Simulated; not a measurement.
# MgSe (P6_3mc): from the cell to its phonons

Aim: the vibrations of MgSe (P6_3mc), their spectra, and whether the structure is stable.

Main program and level: unnamed code; DFT LDA, scalar-relativistic, plane waves, norm-conserving pseudopotentials.

**1. The starting structure**

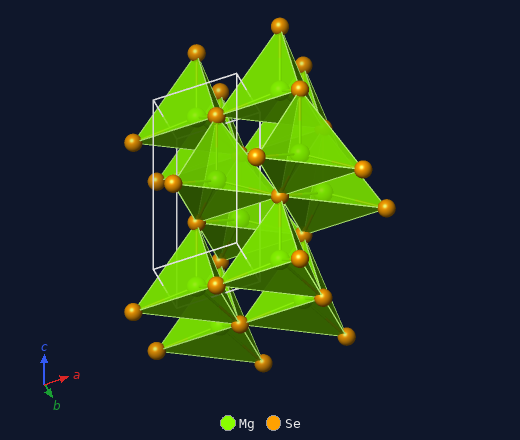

Start, viewed from a free direction; magnesium green, selenium orange. 2×2×1 cells are drawn. Some periodic images of atoms are drawn too.

**2. Relaxation**

The cell and atoms are relaxed, since residual forces and stress would shift the frequencies.

input.yaml reads:

```yaml
crystal:
  lattice:
    - [4.2214672133, 0.0, 0.0]
    - [-2.1107336067, 3.655897848, 0.0]
    - [0.0, 0.0, 6.81671783]
  atoms:
    - { symbol: Mg, position: [0.66666667, 0.33333333, 0.49831224] }
    - { symbol: Mg, position: [0.33333333, 0.66666667, 0.99831224] }
    - { symbol: Se, position: [0.66666667, 0.33333333, 0.87668776] }
    - { symbol: Se, position: [0.33333333, 0.66666667, 0.37668776] }
kpoints:
  mp_grid: { grid: [6, 6, 4] }
hamiltonian:
  xc: lda
  pseudopotentials: { kind: nc }
scf:
  occupations: { method: gaussian, width: 0.02 }
output:
  forces: true
  stress: true
  eigenvalues: true
  write_density: true
  write_potential: true
  elf: true
  volumetric_format: npy
relax:
  adjacent_minimum: "off"
  f_tol: 0.005
  max_steps: 80
  cell: { stress_tol: 0.05 }
```

Command:

```console
> dft run input.yaml --threads 4 --pin off --max-ram 7168MiB --backend cpu --events-out ev --progress --plain --runs-dir out
```

Numbers of over 12 decimals in the logs are rounded to 6 here.

What it wrote:

```text
Engine: dft, aarch64-unknown-linux-gnu
Pseudopotentials: kind: nc
Pseudopotential: Mg, nc, valence charge 10, recommended cutoff 1142.878222 eV (normal), Mg.nc.paw (PseudoDojo's, or run here from an input of PseudoDojo's: the run reads no file of this project's for it)
Pseudopotential: Se, nc, valence charge 16, recommended cutoff 1170.089609 eV (normal), Se.nc.paw (PseudoDojo's, or run here from an input of PseudoDojo's: the run reads no file of this project's for it)
Functional definition: SPW92
  exchange = slater_x
  correlation = pw_c
Crystal: 4 atoms, lattice volume = 105.204 Å³
Basis set: ecut = 1170.089609 eV, 9525 PW (Γ)
Bands: 32, of which v1, the nominal top of the filled ones, is band 26 counted from 1 (25 counted from 0)
Symmetry: 12 space group operations
Space group: P63mc (ITA 186), of the structure as read, at distance tolerance 4.7e-5 Å
k-points: 21 of 144 (time reversal used)
Non-local potential: Mg, projectors of the file, l = 0: 2, l = 1: 2
Non-local potential: Se, projectors of the file, l = 0: 2, l = 1: 2, l = 2: 2
Initial density: superposition of atomic densities (chi_scale 0.1, normalization cell, long waves kept (reshape's long-wave potential 0.00 eV rms))
Initial wavefunctions: pseudopotential atomic-orbital guess
Functional: x = slater, c = lda
SCF iter   1: F=—  HF=-9827.246113 eV  |F-HF|=—  |Δ(HF+E_count)|=         —  Δρ=5.99e-2  dr2=2.28e0  ethr=3.10e-3  ⟨swp⟩=7.6  Hψ=3166  notcnv=0
preconditioner: auto → Resta (q_TF=auto, 2.426 Å⁻¹)  ε∞=3.2  [insulator: Δε(μ)=2.172 eV  Ē_g=9.682 eV  σ=0.020 eV  W_gap=1.00  n_scr=22 (ndim 8)  ℏωp=14.5 eV  f_vac=0.041  D(μ)=0.00/eV (n_scr^D=0)  ε∞_Penn≈3.2]
SCF iter   2: F=—  HF=-9826.337772 eV  |F-HF|=—  |Δ(HF+E_count)|=   9.08e-1  Δρ=2.43e-2  dr2=4.68e-1  ethr=3.10e-3  ⟨swp⟩=4.0  Hψ=1551  notcnv=0  defer=37
SCF iter   3: F=—  HF=-9826.139084 eV  |F-HF|=—  |Δ(HF+E_count)|=   1.99e-1  Δρ=5.64e-3  dr2=2.87e-2  ethr=9.00e-4  ⟨swp⟩=3.0  Hψ=1117  notcnv=0  defer=37
SCF iter   4: F=—  HF=-9826.133387 eV  |F-HF|=—  |Δ(HF+E_count)|=   5.70e-3  Δρ=7.45e-4  dr2=5.56e-4  ethr=5.52e-5  ⟨swp⟩=2.9  Hψ=911  notcnv=0  defer=37
SCF iter   5: F=—  HF=-9826.133625 eV  |F-HF|=—  |Δ(HF+E_count)|=   2.38e-4  Δρ=2.01e-4  dr2=1.91e-5  ethr=1.07e-6  ⟨swp⟩=2.0  Hψ=820  notcnv=0  defer=37
SCF iter   6: F=—  HF=-9826.133870 eV  |F-HF|=—  |Δ(HF+E_count)|=   2.46e-4  Δρ=4.45e-5  dr2=1.13e-6  ethr=3.67e-8  ⟨swp⟩=2.0  Hψ=1193  notcnv=0  defer=37
SCF iter   7: F=-9826.133871 eV  HF=-9826.133871 eV  |F-HF|=3.95e-8  |Δ(HF+E_count)|=   7.97e-7  Δρ=6.37e-6  dr2=4.86e-8  ethr=1.92e-10  ⟨swp⟩=17.9  Hψ=5372  notcnv=0
SCF 1 converged in 7 iterations: F = -9826.133871 eV  dr2 = 4.86e-8
relax step   1: F+E_penalty+E_count = -9826.13387132 eV  Δ(F+E_penalty+E_count) = +0.000e0 eV  max|allowed force component| = 7.864e-3 eV/Å  Δτ_max = 0.0000 Å  P = -1.741 GPa  Ω = 105.204 Å³  (7 SCF iters, dr2 threshold 1.00e-7 eV, accepted)
Crystal: 4 atoms, lattice volume = 101.456 Å³
Basis set: ecut = 1170.089609 eV, 9211 PW (Γ)
Initial density: handed on by an earlier stage of this run
Initial wavefunctions: those handed on with the density
iter 1 solved again at ethr=6.87e-6 eV; its pass at ethr=3.10e-3 eV (dr2=3.57e-3 eV) is discarded
SCF iter   1: F=—  HF=-9826.156919 eV  |F-HF|=—  |Δ(HF+E_count)|=         —  Δρ=1.65e-3  dr2=3.41e-3  ethr=6.87e-6  ⟨swp⟩=2.2  Hψ=4084  notcnv=0
preconditioner: auto → Resta (q_TF=auto, 2.441 Å⁻¹)  ε∞=3.1  [insulator: Δε(μ)=2.529 eV  Ē_g=10.058 eV  σ=0.020 eV  W_gap=1.00  n_scr=22 (ndim 8)  ℏωp=14.7 eV  f_vac=0.089  D(μ)=0.00/eV (n_scr^D=0)  ε∞_Penn≈3.1]
SCF iter   2: F=—  HF=-9826.155799 eV  |F-HF|=—  |Δ(HF+E_count)|=   1.12e-3  Δρ=8.73e-4  dr2=1.14e-3  ethr=6.56e-6  ⟨swp⟩=1.0  Hψ=672  notcnv=0
SCF iter   3: F=—  HF=-9826.155315 eV  |F-HF|=—  |Δ(HF+E_count)|=   4.84e-4  Δρ=1.58e-4  dr2=4.13e-5  ethr=2.18e-6  ⟨swp⟩=2.0  Hψ=807  notcnv=0
SCF iter   4: F=—  HF=-9826.155576 eV  |F-HF|=—  |Δ(HF+E_count)|=   2.60e-4  Δρ=4.22e-5  dr2=1.87e-6  ethr=7.94e-8  ⟨swp⟩=2.0  Hψ=823  notcnv=0
SCF iter   5: F=-9826.155577 eV  HF=-9826.155577 eV  |F-HF|=2.76e-8  |Δ(HF+E_count)|=   1.10e-6  Δρ=8.18e-6  dr2=5.57e-8  ethr=7.69e-10  ⟨swp⟩=12.3  Hψ=5070  notcnv=0
SCF 2 converged in 5 iterations: F = -9826.155577 eV  dr2 = 5.57e-8
relax step   2: F+E_penalty+E_count = -9826.15557675 eV  Δ(F+E_penalty+E_count) = -2.171e-2 eV  max|allowed force component| = 6.982e-3 eV/Å  Δτ_max = 0.0021 Å  P = -0.036 GPa  Ω = 101.456 Å³  energy of the carried Pulay correction = +2.385e-4 eV  (5 SCF iters, dr2 threshold 4.00e-7 eV, accepted)
Crystal: 4 atoms, lattice volume = 101.375 Å³
iter 1 solved again at ethr=4.82e-8 eV; its pass at ethr=3.10e-3 eV (dr2=2.51e-5 eV) is discarded
SCF iter   1: F=—  HF=-9826.155405 eV  |F-HF|=—  |Δ(HF+E_count)|=         —  Δρ=1.75e-4  dr2=1.10e-5  ethr=4.82e-8  ⟨swp⟩=3.1  Hψ=3815  notcnv=0
preconditioner: auto → Resta (q_TF=auto, 2.441 Å⁻¹)  ε∞=3.1  [insulator: Δε(μ)=2.534 eV  Ē_g=10.067 eV  σ=0.020 eV  W_gap=1.00  n_scr=22 (ndim 8)  ℏωp=14.8 eV  f_vac=0.095  D(μ)=0.00/eV (n_scr^D=0)  ε∞_Penn≈3.1]
SCF iter   2: F=—  HF=-9826.155469 eV  |F-HF|=—  |Δ(HF+E_count)|=   6.38e-5  Δρ=8.27e-5  dr2=2.49e-6  ethr=2.12e-8  ⟨swp⟩=2.0  Hψ=1059  notcnv=0
SCF iter   3: F=—  HF=-9826.155612 eV  |F-HF|=—  |Δ(HF+E_count)|=   1.43e-4  Δρ=9.96e-6  dr2=1.01e-7  ethr=4.79e-9  ⟨swp⟩=2.0  Hψ=811  notcnv=0
SCF iter   4: F=—  HF=-9826.155612 eV  |F-HF|=—  |Δ(HF+E_count)|=  8.91e-10  Δρ=2.32e-6  dr2=7.19e-9  ethr=1.95e-10  ⟨swp⟩=2.0  Hψ=805  notcnv=0
SCF iter   5: F=-9826.155612 eV  HF=-9826.155612 eV  |F-HF|=3.64e-12  |Δ(HF+E_count)|=  4.84e-10  Δρ=4.23e-7  dr2=1.76e-10  ethr=5.86e-12  ⟨swp⟩=9.0  Hψ=3976  notcnv=0
SCF 3 converged in 5 iterations: F = -9826.155612 eV  dr2 = 1.76e-10
relax step   3: F+E_penalty+E_count = -9826.15561176 eV  Δ(F+E_penalty+E_count) = -3.501e-5 eV  max|allowed force component| = 2.460e-3 eV/Å  Δτ_max = 0.0010 Å  P = +0.003 GPa  Ω = 101.375 Å³  energy of the carried Pulay correction = +2.438e-4 eV  (5 SCF iters, dr2 threshold 3.05e-9 eV, accepted)
Initial wavefunctions: pseudopotential atomic-orbital guess (no wavefunctions were taken with the density)
iter 1 solved again at ethr=4.95e-7 eV; its pass at ethr=3.10e-3 eV (dr2=2.57e-4 eV) is discarded
SCF iter   1: F=—  HF=-9826.155536 eV  |F-HF|=—  |Δ(HF+E_count)|=         —  Δρ=1.55e-5  dr2=1.28e-8  ethr=4.95e-7  ⟨swp⟩=4.7  Hψ=5388  notcnv=0
eigensolver tolerance schedule: the retry pair's looser diagonalisation over-reported the residual by 20046.65 of it (diagonalisation noise at an unbounded share of the residual, at the tolerance the schedule requests for it); recorded, not acted on — ethr = c·dr2/N_el stays at c = 1.0e-1
preconditioner: auto → Resta (q_TF=auto, 2.441 Å⁻¹)  ε∞=3.1  [insulator: Δε(μ)=2.534 eV  Ē_g=10.068 eV  σ=0.020 eV  W_gap=1.00  n_scr=22 (ndim 8)  ℏωp=14.8 eV  f_vac=0.095  D(μ)=0.00/eV (n_scr^D=0)  ε∞_Penn≈3.1]
SCF iter   2: F=—  HF=-9826.155431 eV  |F-HF|=—  |Δ(HF+E_count)|=   1.05e-4  Δρ=7.60e-6  dr2=2.95e-9  ethr=2.47e-11  ⟨swp⟩=3.0  Hψ=1378  notcnv=0
SCF iter   3: F=—  HF=-9826.155431 eV  |F-HF|=—  |Δ(HF+E_count)|=   6.02e-9  Δρ=1.14e-6  dr2=1.29e-10  ethr=5.67e-12  ⟨swp⟩=2.0  Hψ=1176  notcnv=0
SCF iter   4: F=-9826.155431 eV  HF=-9826.155431 eV  |F-HF|=5.46e-12  |Δ(HF+E_count)|=  9.82e-11  Δρ=1.53e-7  dr2=9.65e-12  ethr=1.00e-12  ⟨swp⟩=8.3  Hψ=3283  notcnv=0
SCF 4 converged in 4 iterations: F = -9826.155431 eV  dr2 = 9.65e-12
relax step   4: F+E_penalty+E_count = -9826.15543053 eV  Δ(F+E_penalty+E_count) = +1.812e-4 eV  max|allowed force component| = 2.596e-3 eV/Å  Δτ_max = 0.0000 Å  P = +0.001 GPa  Ω = 101.375 Å³  stress off target by 5.91e-3 GPa  SCF on the basis re-selected at this cell (its energy is not comparable with the rows above)  (4 SCF iters)
basis re-selected at this cell: Δ(F+E_penalty+E_count) = +1.812e-4 eV, ΔP = -0.003 GPa vs the last step (what re-selecting the basis moved, of the pressure what is left beyond the Pulay correction that the steps carried, after the strain that the cell walked since its last selection, with what the two solves' SCF thresholds leave and, on support functions, any second-order correction that the steps lacked; it is no measure of the basis error at this ecutwfc). The dense FFT grid was sized anew with the basis: this SCF ran on 48×48×75 points, the steps before it on 48×48×80, so part of this shift can come from that change (see relax.cell in the input reference). [rest of the remark cut]
SCF converged after 4 iterations
Free energy (F): -9826.155431 eV
Harris-Foulkes:  -9826.155431 eV  (|F-HF|=5.46e-12)
Internal energy: -9826.155431 eV  (E = F + TS)
E sigma→0 (E₀):  -9826.155431 eV
Fermi energy:    5.857633 eV
--- Per-component energies (eV) ---
  E_band       = -1531.114362
  E_kinetic    = 6101.470736
  E_local      = -9258.052111  (includes V_loc(G=0)·N_el)
  E_nonlocal   = -3755.607620
  E_hartree    = 3428.149731
  E_xc         = -1719.327443
  E_vxc        = -1475.224639  (∫ρ·V_xc dr)
  E_ewald      = -4622.788724
  E_smearing   = -0.000000  (= −TS)
  E_closure    = 0.000000  (closes the sum)
  Σ components = -9826.155431   (vs F -9826.155431, Δ=0.00e0)
--- Forces (eV/Å), atoms counted from 1 ---
  atom   1  Mg     0.00000000     0.00000000    -0.00259555
  atom   2  Mg     0.00000000    -0.00000000    -0.00259555
  atom   3  Se     0.00000000     0.00000000     0.00259566
  atom   4  Se     0.00000000    -0.00000000     0.00259566
  max |Σ_I F_I| component: 2.31e-7 eV/Å
--- Stress (GPa, compression-positive) ---
        0.003877       0.000000      -0.000000
        0.000000       0.003877      -0.000000
       -0.000000      -0.000000      -0.005909
  P = ⅓ Tr σ = 0.0006 GPa (0.006 kbar)
--- Band table (eV; the first three rows and the last of 21) ---
  k-point 0: bands = [... 22 lower, 4.0388, 4.5059, 4.5059, 4.5907, 7.1245, 8.3896, 11.3151, 11.3151, ... 2 higher]
  k-point 1: bands = [... 22 lower, 4.1026, 4.1026, 4.4326, 4.4326, 7.9367, 8.5342, 11.3038, 11.3038, ... 2 higher]
  k-point 2: bands = [... 22 lower, 4.2628, 4.2628, 4.2628, 4.2628, 8.6773, 8.6773, 11.5118, 11.5118, ... 2 higher]
  k-point 20: bands = [... 22 lower, 2.4691, 2.4691, 3.9980, 3.9980, 9.5241, 9.5241, 10.4555, 10.4555, ... 2 higher]
--- Relaxed structure (3 steps of the walk, 3 accepted, 1 SCFs on fresh bases) ---
  F+E_penalty+E_count = -9826.15543053 eV   max|allowed force component| = 2.596e-3 eV/Å   (the final SCF, on the basis selected at the relaxed cell)
  cell:  # Å, volume = 101.3746 Å³
    - [4.173684, 2.854082197008422e-11, 0]
    - [-2.086842, 3.614516, 0]
    - [0, 0, 6.719849]
  atoms:
    - { symbol: Mg, position: [0.666667, 0.333333, 0.497848] }
    - { symbol: Mg, position: [0.333333, 0.666667, 0.997848] }
    - { symbol: Se, position: [0.666667, 0.333333, 0.877152] }
    - { symbol: Se, position: [0.333333, 0.666667, 0.377152] }
```

Elapsed: 44 s, on 4 threads of Arm Neoverse N1, shared host; peak memory 0.71 GiB.

Step by step:

```csv
step,energy less that of the first step (eV),largest force component (eV/Å),pressure (GPa),volume (Å³)
1,0.0000,0.0079,-1.74,105.20
2,-0.0217,0.0070,-0.04,101.46
3,-0.0217,0.0025,0.00,101.37
4*,-0.0216,0.0026,0.00,101.37
```

Relaxation steps marked * repeat the geometry before them on a plane-wave basis chosen anew for their cell, so energy and pressure can jump there.

The run keeps the 12 symmetry operations that it works with, so distortions that break them were not tested.

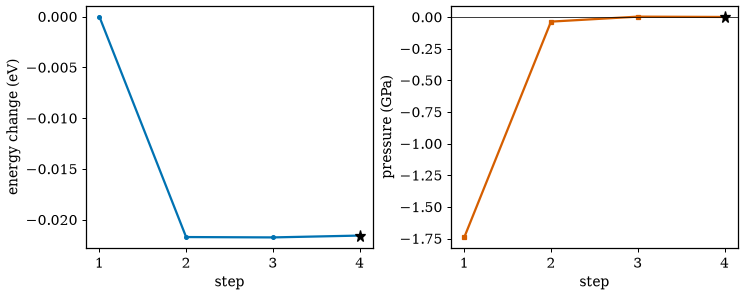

Energy and pressure along the relaxation. Stars mark steps on a basis chosen anew.

```csv
"conventional cell, symmetrised",before,after,change
a (Å),4.221,4.174,-1.1 %
b (Å),4.221,4.174,-1.1 %
c (Å),6.817,6.720,-1.4 %
volume (Å³/atom),26.30,25.34,-3.6 %
```

The relaxed structure:

```cif
data_structure
_symmetry_space_group_name_H-M 'P 1'
_symmetry_Int_Tables_number 1
_cell_length_a 4.1737
_cell_length_b 4.1737
_cell_length_c 6.7198
_cell_angle_alpha 90.000
_cell_angle_beta 90.000
_cell_angle_gamma 120.000
_cell_volume 101.37
loop_
_atom_site_label
_atom_site_type_symbol
_atom_site_fract_x
_atom_site_fract_y
_atom_site_fract_z
_atom_site_occupancy
Mg1 Mg 0.66667 0.33333 0.49785 1
Mg2 Mg 0.33333 0.66667 0.99785 1
Se3 Se 0.66667 0.33333 0.87715 1
Se4 Se 0.33333 0.66667 0.37715 1
```

Numbers from this step:

| Quantity | Value |
| --- | --- |
| pressure | 6.15e-4 GPa |
| gap on the k-mesh | 2.534 eV |
| volume per atom | 25.34 Å³ |
| direct gap on mesh | 2.534 eV |

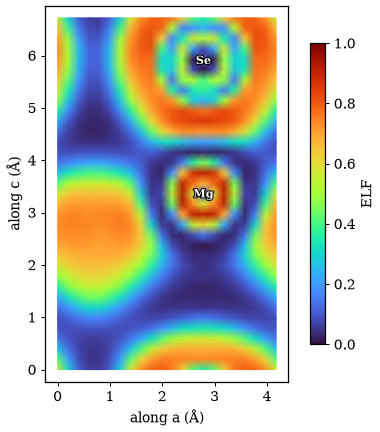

ELF in the ac plane at fractional y = 0.333, with atoms of Mg and Se within 0.2 Å of it. It is the smooth field of the valence electrons, not physical close to the nuclei.

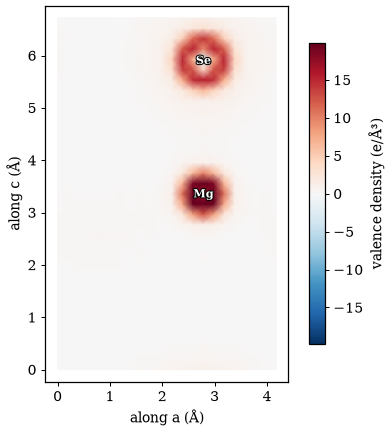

Valence density in the ac plane at fractional y = 0.333, with atoms of Mg and Se within 0.2 Å of it. It is the smooth field of the valence electrons, not physical close to the nuclei.

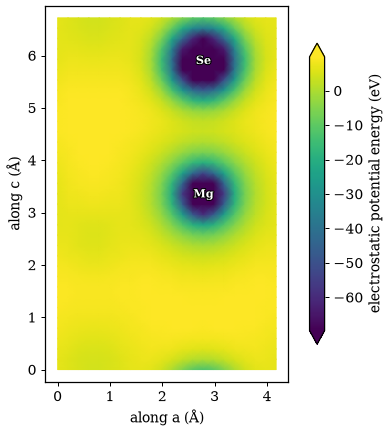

Electrostatic potential energy in the ac plane at fractional y = 0.333, with atoms of Mg and Se within 0.2 Å of it. With pseudopotentials it is smooth inside the atoms' cores, unlike the true potential.

In this step the volume went from 26.30 to 25.34 Å³/atom.

**3. Tight relaxation**

Phonons need a cell at rest on their own settings, so the relaxation is repeated with tight tolerances on forces and stress, using the mesh and the filling of the phonon run that follows.

input.yaml reads:

```yaml
crystal:
  lattice:
    - [4.1736837742, 0.0, 0.0]
    - [-2.0868418871, 3.6145161758, 0.0]
    - [0.0, 0.0, 6.7198494638]
  atoms:
    - { symbol: Mg, position: [0.6666666667, 0.3333333333, 0.4978480588] }
    - { symbol: Mg, position: [0.3333333333, 0.6666666667, 0.9978480588] }
    - { symbol: Se, position: [0.6666666667, 0.3333333333, 0.8771519412] }
    - { symbol: Se, position: [0.3333333333, 0.6666666667, 0.3771519412] }
kpoints:
  mp_grid: { grid: [6, 6, 4] }
hamiltonian:
  xc: lda
  pseudopotentials: { kind: nc }
scf:
  occupations: { method: fixed }
output:
  forces: true
  stress: true
  eigenvalues: true
relax:
  adjacent_minimum: "off"
  f_tol: 0.001
  max_steps: 60
  cell: { stress_tol: 0.01 }
```

What it wrote:

```text
[...]
Crystal: 4 atoms, lattice volume = 101.375 Å³
Basis set: ecut = 1170.089609 eV, 9211 PW (Γ)
Bands: 32, of which v1, the nominal top of the filled ones, is band 26 counted from 1 (25 counted from 0)
Symmetry: 12 space group operations
[...]
k-points: 21 of 144 (time reversal used)
[...]
--- Relaxed structure (3 steps of the walk, 3 accepted, 1 SCFs on fresh bases) ---
[...]
cell:  # Å, volume = 101.3733 Å³
    - [4.174712, 0, 0.0]
    - [-2.087356, 3.615406, 0.0]
    - [0.0, 0, 6.716453]
  atoms:
    - { symbol: Mg, position: [0.666667, 0.333333, 0.497725] }
    - { symbol: Mg, position: [0.333333, 0.666667, 0.997725] }
    - { symbol: Se, position: [0.666667, 0.333333, 0.877275] }
    - { symbol: Se, position: [0.333333, 0.666667, 0.377275] }
[key lines of the parts left out:]
SCF converged after 5 iterations
Free energy (F): -9826.155437 eV
Fermi energy:    4.594952 eV
P = ⅓ Tr σ = 0.0000 GPa (0.000 kbar)
```

Run time: 44 s. Hardware: 4 threads; peak memory 0.69 GiB; 2.7 min of CPU time.

Little changed from the start: no atom moved by 0.005 Å and no cell edge by 0.1 %.

This step gave:

```
pressure           : 1.65e-5 GPa
gap on the k-mesh  : 2.530 eV
direct gap on mesh : 2.530 eV
```

The largest force component left is 0.022 meV/Å and the pressure is 0.000 GPa, within the tolerances set. The cell now holds 25.34 Å³/atom.

[end of part 1 of 2]

[Logs are printed without paths, hosts, clocks, repeated set-up lines and the standing remarks that a program may print on its own settings, such as how far it seeks lower states.]

[Hosts, paths, dates, database ids (printed as entryN), source tags and the programs' standing remarks are cut or masked in the printed files.]
